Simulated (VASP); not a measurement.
# Native point defects of MoS2, part 15 of 23

Aim: formation energies of the vacancies and antisites of MoS2, in the two limits of its composition. The start is a cell from a database of measured crystal structures.

VASP 6.6.1, plane waves and PAW; the level of theory is named at each step.

So far, formation energy of the neutral defect (eV): step 13 (energies of this defect, 53 atoms, defect vacancy, element …) 7.08; step 20 (Mo18S35, element S, defect S vacancy) 2.66.

The database entry behind the starting cell differs from later determinations by our own check (about 0.3 % long), so it need not match the best structure at ambient conditions.

### Step 21. The defect cell, 54 atoms, charge 0, defect Mo on the S site

This step: PBE, spin-polarised, with small moments to start from; plane waves and PAW (Mo, S) (VASP 6.6.1).

System of this step: Mo19S35. The cell holds 54 atoms: 19 Mo and 35 S. Cell: a = 9.551 Å, b = 9.551 Å, c = 13.764 Å, α = 90.0°, β = 90.0°, γ = 120.0°. It derives from MoS2. Nearest the centre at fractional (0.222, 0.111, 0.364): Mo19 at 0.04 Å, Mo13 at 2.38 Å, Mo12 at 2.40 Å, Mo10 at 2.42 Å, S27 at 3.13 Å, S20 at 3.14 Å, S37 at 3.14 Å, S25 at 3.15 Å.

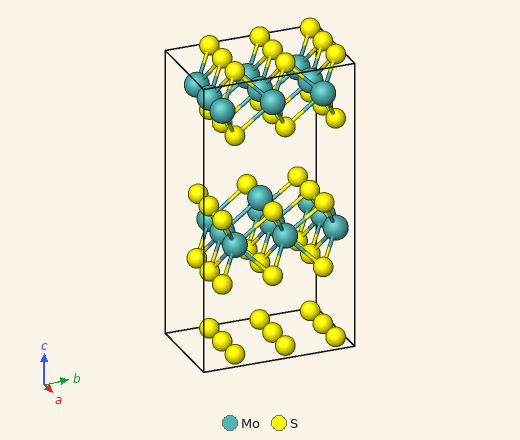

The cell of this step (molybdenum teal, sulfur yellow). Bonds to atoms that aren't drawn are left out. Some periodic images of atoms are drawn too.

Input file INCAR:

```
SYSTEM = Mo19S35
PREC = Normal
ENCUT = 300
EDIFF = 1E-05
NELM = 120
ISMEAR = 0
SIGMA = 0.05
LREAL = Auto
ALGO = Fast
GGA = PE
NBANDS = 200
ISPIN = 2
MAGMOM = 0 0 0 0 0 0 0 0 0 0.6 0 0.6 0.6 0 0 0 0 0 0.6 0 0 0 0 0 0 0 0 0 0 0 0 0 0 0 0 0 0 0 0 0 0 0 0 0 0 0 0 0 0 0 0 0 0 0
LASPH = .TRUE.
LMAXMIX = 4
LORBIT = 11
LWAVE = True
LCHARG = .TRUE.
NCORE = 8
IBRION = 2
NSW = 50
ISIF = 2
EDIFFG = -0.03
POTIM = 0.4
MAXMIX = 40
ISYM = 0
```

Input file POSCAR:

```
Mo19S35
1.0
    9.5509891260      0.0000000000      0.0000000000
   -4.7754945630      8.2713992145      0.0000000000
    0.0000000000      0.0000000000     13.7636035293
Mo S
19 35
Direct
    0.2222222200      0.1111111100      0.7500000000
    0.2222222200      0.4444444400      0.7500000000
    0.2222222200      0.7777777800      0.7500000000
    0.5555555600      0.1111111100      0.7500000000
    0.5555555600      0.4444444400      0.7500000000
    0.5555555600      0.7777777800      0.7500000000
    0.8888888900      0.1111111100      0.7500000000
    0.8888888900      0.4444444400      0.7500000000
    0.8888888900      0.7777777800      0.7500000000
    0.1073858600      0.2205620700      0.2504799500
    0.1111111100      0.5555555600      0.2500000000
    0.1131992100      0.8896674500      0.2507745900
    0.4421556900      0.2217521200      0.2517088000
    0.4444444400      0.5555555600      0.2500000000
    0.4444444400      0.8888888900      0.2500000000
    0.7777777800      0.2222222200      0.2500000000
    0.7777777800      0.5555555600      0.2500000000
    0.7777777800      0.8888888900      0.2500000000
    0.2188919800      0.1125442000      0.3645051600
    0.2222611500      0.4401497000      0.3621259100
    0.2187299500      0.7735349600      0.3673594300
    0.5545944600      0.1123042700      0.3630046000
    0.5629237500      0.4492333400      0.3649486900
    0.5555555600      0.7777777800      0.3635682000
    0.8909218100      0.1088699900      0.3675395700
    0.8888888900      0.4444444400      0.3635682000
    0.8926742700      0.7850403700      0.3639791100
    0.1111111100      0.2222222200      0.8635682000
    0.1111111100      0.5555555600      0.8635682000
    0.1111111100      0.8888888900      0.8635682000
    0.4444444400      0.2222222200      0.8635682000
    0.4444444400      0.5555555600      0.8635682000
    0.4444444400      0.8888888900      0.8635682000
    0.7777777800      0.2222222200      0.8635682000
    0.7777777800      0.5555555600      0.8635682000
    0.7777777800      0.8888888900      0.8635682000
    0.2158551200      0.1125124600      0.1351640200
    0.2222222200      0.4444444400      0.1364318000
    0.2222222200      0.7777777800      0.1364318000
    0.5555555600      0.1111111100      0.1364318000
    0.5555555600      0.4444444400      0.1364318000
    0.5555555600      0.7777777800      0.1364318000
    0.8888888900      0.1111111100      0.1364318000
    0.8888888900      0.4444444400      0.1364318000
    0.8888888900      0.7777777800      0.1364318000
    0.1111111100      0.2222222200      0.6364318000
    0.1111111100      0.5555555600      0.6364318000
    0.1111111100      0.8888888900      0.6364318000
    0.4444444400      0.2222222200      0.6364318000
    0.4444444400      0.5555555600      0.6364318000
    0.4444444400      0.8888888900      0.6364318000
    0.7777777800      0.2222222200      0.6364318000
    0.7777777800      0.5555555600      0.6364318000
    0.7777777800      0.8888888900      0.6364318000
```

Input file KPOINTS:

```
Automatic mesh
0
Gamma
2 2 1
0 0 0
```

PAW data sets: Mo and S (PBE family, release 64).

Command:

```sh
mpirun -np 8 vasp_std
```

What it wrote:

```text
[... set-up lines as in an earlier step ...]
 entering main loop
       N       E                     dE             d eps       ncg     rms          rms(c)
DAV:   1     0.134803851123E+04    0.13480E+04   -0.10416E+05  3248   0.913E+02
DAV:   2    -0.269102071705E+03   -0.16171E+04   -0.15420E+04  3984   0.228E+02
DAV:   3    -0.414915533113E+03   -0.14581E+03   -0.14408E+03  4080   0.672E+01
DAV:   4    -0.420747804749E+03   -0.58323E+01   -0.57963E+01  4456   0.141E+01
[...]
RMM:  17    -0.393071009276E+03   -0.45049E-04   -0.47039E-04  3708   0.283E-02    0.371E-02
RMM:  18    -0.393071021641E+03   -0.12365E-04   -0.14994E-04  3140   0.160E-02    0.201E-02
RMM:  19    -0.393071026122E+03   -0.44813E-05   -0.57780E-05  2576   0.100E-02
   1 F= -.39307103E+03 E0= -.39306554E+03  d E =-.393071E+03  mag=     2.0007
[... from here on, the cycles between the ionic steps are left out ...]
   2 F= -.39355494E+03 E0= -.39354536E+03  d E =-.483912E+00  mag=     2.0025
   5 F= -.39384425E+03 E0= -.39384420E+03  d E =-.222600E+00  mag=     1.9999
   9 F= -.39392629E+03 E0= -.39392628E+03  d E =-.247866E-01  mag=     2.0017
  13 F= -.39393619E+03 E0= -.39393618E+03  d E =-.313926E-02  mag=     1.9998
  17 F= -.39394126E+03 E0= -.39394124E+03  d E =-.210679E-02  mag=     2.0004
  21 F= -.39394456E+03 E0= -.39394456E+03  d E =-.222732E-02  mag=     1.9993
  25 F= -.39394627E+03 E0= -.39394626E+03  d E =-.135114E-02  mag=     2.0003
  29 F= -.39395168E+03 E0= -.39395168E+03  d E =-.676606E-02  mag=     1.9997
  33 F= -.39396253E+03 E0= -.39396253E+03  d E =-.108474E-01  mag=     2.0003
  37 F= -.39397541E+03 E0= -.39397541E+03  d E =-.121440E-01  mag=     2.0000
  41 F= -.39398599E+03 E0= -.39398599E+03  d E =-.105817E-01  mag=     2.0000
  45 F= -.39399554E+03 E0= -.39399554E+03  d E =-.351518E-02  mag=     1.9999
  49 F= -.39399857E+03 E0= -.39399857E+03  d E =-.302573E-02  mag=     1.9999
  50 F= -.39400024E+03 E0= -.39400024E+03  d E =-.166812E-02  mag=     2.0002
 trial-energy change:   -0.001668  1 .order   -0.001721   -0.002686   -0.000755
 step:   1.8225(harm=  1.6684)  dis= 0.01220  next Energy=  -394.000424 (dE=-0.186E-02)
 writing wavefunctions
```

It took 20 min on 8 MPI ranks of Intel Xeon 6975P-C (Granite Rapids), shared host; peak memory 1.6 GiB.

From OUTCAR (step 21):

```text
 spin component 1
 k-point     1 :       0.0000    0.0000    0.0000
  band No.  band energies     occupation
    ...
    159       4.1334      1.00000
    160       4.2621      1.00000
    161       4.3284      1.00000
    162       4.6339      1.00000
    163       4.7391      1.00000
    164       5.1925      0.00000
    165       5.3815      0.00000
    166       5.3857      0.00000
    167       5.6070      0.00000
    168       5.7348      0.00000
    ...

 k-point     2 :       0.5000    0.0000    0.0000
  band No.  band energies     occupation
    ...
    159       3.8029      1.00000
    160       3.8445      1.00000
    161       4.0468      1.00000
    162       4.6268      1.00000
    163       4.7979      1.00000
    164       5.1590      0.00000
    165       5.5381      0.00000
    166       5.5947      0.00000
    167       5.8373      0.00000
    168       5.8444      0.00000
    ...

  Total       -7.7219484     -5.9515064     -3.6426903      1.3835207     -0.2465688      0.5786609
  in kB      -11.3783161     -8.7695640     -5.3675160      2.0386223     -0.3633199      0.8526587
  external PRESSURE =      -8.5051320 kB  Pullay stress =       0.0000000 kB

 POSITION                                       TOTAL-FORCE (eV/Angst)
 -----------------------------------------------------------------------------------
      1.60022      0.91565     10.25666         0.009828     -0.003345     -0.007769
      0.00706      3.67499     10.23782         0.001589     -0.006507     -0.002974
     -1.58570      6.43192     10.24511        -0.000462     -0.005646      0.001798
      4.78084      0.91701     10.24693         0.004115     -0.009534     -0.014067
      3.18701      3.67557     10.24827         0.000143      0.002627     -0.011311
      1.59548      6.43255     10.24607         0.002727     -0.004416     -0.016555
      7.96612      0.91537     10.23862         0.001844     -0.001047     -0.009336
      6.37221      3.67441     10.24862         0.010804      0.005118      0.000318
      4.77861      6.43354     10.24725         0.001213     -0.006070      0.000244
      0.00528      1.83632      3.37852         0.011883     -0.009878      0.021946
     -1.57663      4.59598      3.53615        -0.011051     -0.010169      0.006836
     -3.20936      7.39262      3.49326         0.001726      0.002949      0.013326
      3.12688      1.83210      3.50708        -0.003497      0.012462      0.009454
      1.61732      4.60353      3.49690         0.001972     -0.010697      0.018606
[...]
-----------------------------------------------------------------------------------
    total drift:                               -0.020787      0.017215     -0.009263

  FREE ENERGIE OF THE ION-ELECTRON SYSTEM (eV)
  ---------------------------------------------------
  free  energy   TOTEN  =      -394.0002352663 eV

  energy  without entropy=     -394.0002348187  energy(sigma->0) =     -394.00023504

 magnetization (x)
# of ion       s       p       d       tot
------------------------------------------
    1       -0.000   0.000   0.001   0.001
    2        0.000  -0.000   0.001   0.001
    3        0.000   0.000   0.002   0.002
    4        0.000   0.000   0.002   0.002
    5        0.000   0.000   0.001   0.001
    6        0.000   0.000   0.001   0.001
    7        0.000  -0.000   0.001   0.001
    8        0.000   0.000   0.000   0.000
    9        0.000  -0.000   0.000   0.000
   10       -0.002  -0.003  -0.146  -0.151
   11        0.001   0.001   0.047   0.049
   12       -0.003  -0.003  -0.092  -0.097
   13       -0.003  -0.003  -0.093  -0.099
[...]
--------------------------------------------------
tot          0.058   0.012   1.695   1.765

[... 5 parts as in an earlier step ...]

[... 12 further parts left out ...]
[key lines of the parts left out:]
E-fermi :   4.9986
```

Relaxation path (22 of 50):

```
step  energy less that of the first step (eV)  largest force (eV/Å)
   1                                   0.0000                3.1495
   3                                  -0.5506                1.0825
   6                                  -0.8296                0.2482
   8                                  -0.8532                0.1643
  10                                  -0.8620                0.1211
  13                                  -0.8652                0.1229
  15                                  -0.8681                0.0799
  17                                  -0.8702                0.0497
  20                                  -0.8721                0.0571
  22                                  -0.8732                0.1556
  24                                  -0.8742                0.0932
  27                                  -0.8796                0.1190
  29                                  -0.8807                0.1676
  31                                  -0.8845                0.1757
  34                                  -0.8922                0.2059
  36                                  -0.9040                0.1706
  38                                  -0.9109                0.1175
  41                                  -0.9150                0.1249
  43                                  -0.9210                0.0880
  45                                  -0.9245                0.0809
  48                                  -0.9273                0.1024
  50                                  -0.9292                0.0417
```

The atoms that moved most (Å):

```
atom      dx      dy     dz  length
Mo19  -0.341   0.151  0.433   0.571
 S23  -0.080  -0.080  0.070   0.133
 S20   0.077  -0.047  0.072   0.116
 S44   0.017  -0.013  0.109   0.111
 S22  -0.044  -0.015  0.096   0.107
 S25   0.099  -0.025  0.005   0.103
 S40  -0.007   0.006  0.102   0.102
Mo17   0.015  -0.013  0.100   0.102
```

The run used up its steps with a largest force of 0.04 eV/Å at its last finished step, so it is continued.

(Part 15 of 23 ends here.)

[Lines on the potential files, build, host, timing and source positions are cut from VASP's logs without a mark.]

[Logs are printed without paths, hosts, clocks, repeated set-up lines and the standing remarks that a program may print on its own settings, such as how far it seeks lower states.]

[Hosts, paths, dates, database ids (printed as entryN), source tags and the programs' standing remarks are cut or masked in the printed files.]

[Runs that stopped without an error message from VASP are left out.]

[In band tables of VASP the shares of atoms and orbitals are scaled to a sum of 1 inside the atoms' spheres.]
